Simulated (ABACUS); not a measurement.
**A series of single points on KCl**

System: KCl (Pm-3m, 2 atoms in the cell).
Method: Kohn-Sham DFT of a periodic cell, PBE, PseudoDojo NC SR 0.4.1 PBE standard, no spin polarisation (ABACUS 3.10.1).

The 7 runs differ only in the geometry, by an even scaling of the cell at fixed fractional positions. The structure derives from a Materials Project entry.

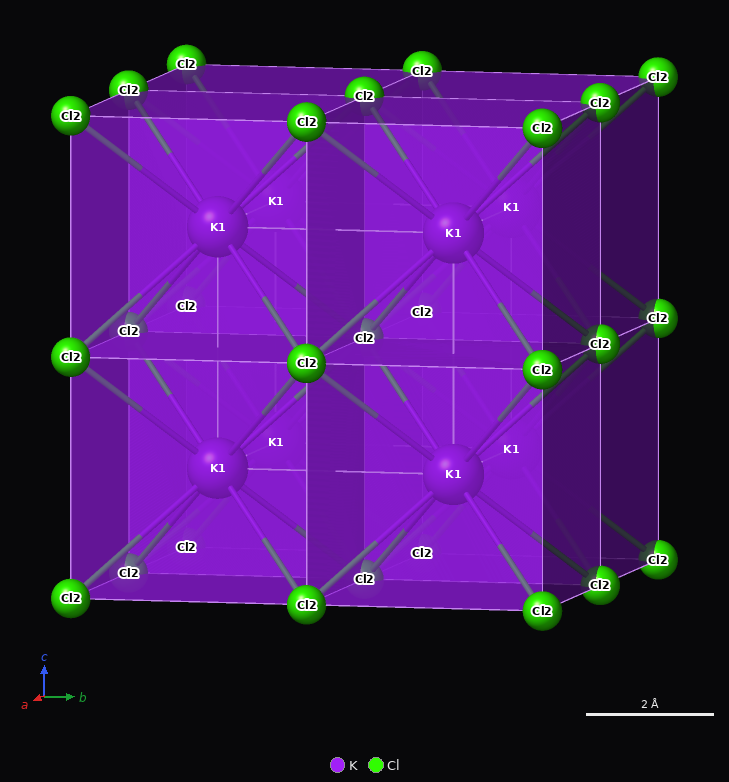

Figure 1. The structure of run 4 (polyhedral view of the cell of the calculation, seen slightly off an axis; polyhedra are completed across the faces of the cell; atoms are numbered from 1 in the order of the input).

**The input of run 4**
```
INPUT_PARAMETERS
suffix              KCl
calculation         scf
basis_type          lcao
pseudo_dir          ./
orbital_dir         ./
symmetry            1
dft_functional      pbe
ecutwfc             100
pseudo_rcut         10
nspin               1
nbands              12
ks_solver           genelpa
smearing_method     fd
smearing_sigma      0.00367493
scf_thr             1e-07
scf_nmax            100
mixing_type         broyden
mixing_beta         0.7
cal_force           1
cal_stress          1
out_mul             1
```

**File STRU of run 4**
```
ATOMIC_SPECIES
K 39.0983 K.upf
Cl 35.4500 Cl.upf

NUMERICAL_ORBITAL
K_confined-atom_10au_3s2p1d.orb
Cl_confined-atom_7au_2s2p1d.orb

LATTICE_CONSTANT
1.8897261246

LATTICE_VECTORS
3.8391960000 0.0000000000 0.0000000000
0.0000000000 3.8391960000 0.0000000000
0.0000000000 0.0000000000 3.8391960000

ATOMIC_POSITIONS
Direct

K
0.0
1
0.0000000000 0.0000000000 0.0000000000 1 1 1

Cl
0.0
1
0.5000000000 0.5000000000 0.5000000000 1 1 1
```

**File KPT of run 4**
```
K_POINTS
0
Gamma
7 7 7 0 0 0
```

Command:
```bash
OMP_NUM_THREADS=1 mpirun -np 4 abacus > log
```

Run 3 differs from it as follows:
```diff
-3.8391960000 0.0000000000 0.0000000000
-0.0000000000 3.8391960000 0.0000000000
-0.0000000000 0.0000000000 3.8391960000
+3.8134288075 0.0000000000 0.0000000000
+0.0000000000 3.8134288075 0.0000000000
+0.0000000000 0.0000000000 3.8134288075
```

**Results, with one run withheld**

```csv
run,volume per atom (Å³),"free energy per atom, from the lowest run given (meV)",pressure (GPa),gap on the mesh (eV)
1,26.596,6.10,1.33,5.10
2,27.162,2.36,0.80,5.00
3,27.728,?,?,?
4,28.294,0.00,−0.10,4.83
5,28.860,1.02,−0.47,4.74
6,29.426,3.28,−0.81,4.67
7,29.991,6.67,−1.11,4.59
```

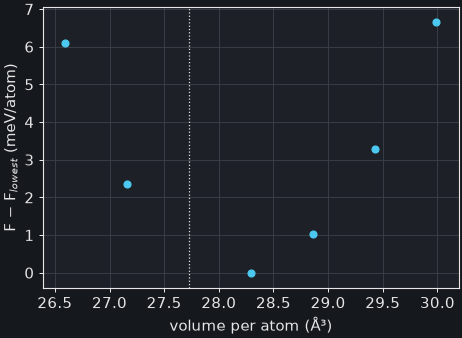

Figure 2. Free energy per atom of the runs given; the dotted line marks run 3.

Fit the runs given and predict run 3.

A cubic polynomial in V^(−2/3) (the Birch–Murnaghan form), fitted to the 6 runs given, misses them by at most 0.01 meV per atom. With x = V^(−2/3) − 0.10757 Å⁻², it reads F = 0.035875 − 322.78 x + 3.4292e+05 x² + 1.0937e+06 x³ (meV per atom). At run 3 it gives 0.39 meV per atom, and the run itself gives 0.39. The slope of the fit gives a pressure −dF/dV of 0.33 GPa there, and the run prints 0.33 GPa. The fit has its minimum at 28.160 Å³ per atom, where V d²F/dV² gives 20.3 GPa: the bulk modulus at this level, since symmetry fixes the shape and the positions. The gap on the mesh goes, without turning, from 5.10 eV in run 1 to 4.59 eV in run 7; run 3 has 4.91 eV. These are gaps of this functional on this mesh, which can miss the band edges; they aren't the measured gap.

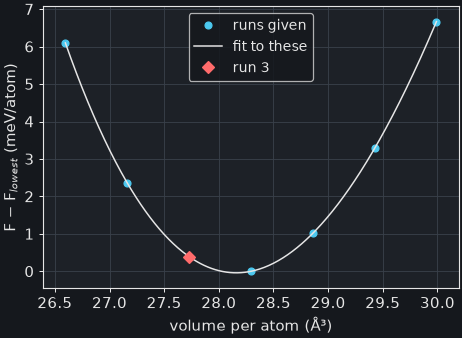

Figure 3. The fit and the withheld run.

**Some lines of the output (run 3)**
```
[...]
 E_Fermi        0.2942962489         4.0041058851
 E_Fermi        0.2575656683         3.5043606980
 E_Fermi        0.2567605512         3.4934065174
 E_Fermi        0.2523878048         3.4339122507
 E_Fermi        0.2523151213         3.4329233418
 E_Fermi        0.2522044454         3.4314175182
 E_Fermi        0.2522057720         3.4314355670
 E_Fermi        0.2522043165         3.4314157640
 E_KS(sigma->0) -93.1829840071       -1267.8195391399
 E_Fermi        0.2522042292         3.4314145773
 final etot is -1267.8195391 eV
 EFERMI = 3.4314145773 eV
 TOTAL-PRESSURE: 3.275960 KBAR
 !FINAL_ETOT_IS -1267.8195391399381151 eV
```

Notes: Points of doubt noted for this run: home made orbitals.

Wall-clock times with 2 atoms in the input: PBE equation of state (6 runs), 3.8 to 4.3 s each; PBE single point, 4.1 s. They ran on 4 MPI ranks of AMD EPYC 7B13 (Zen 3). The times give a sense of scale, and aren't a controlled comparison. The hosts were shared, so the times are rough.
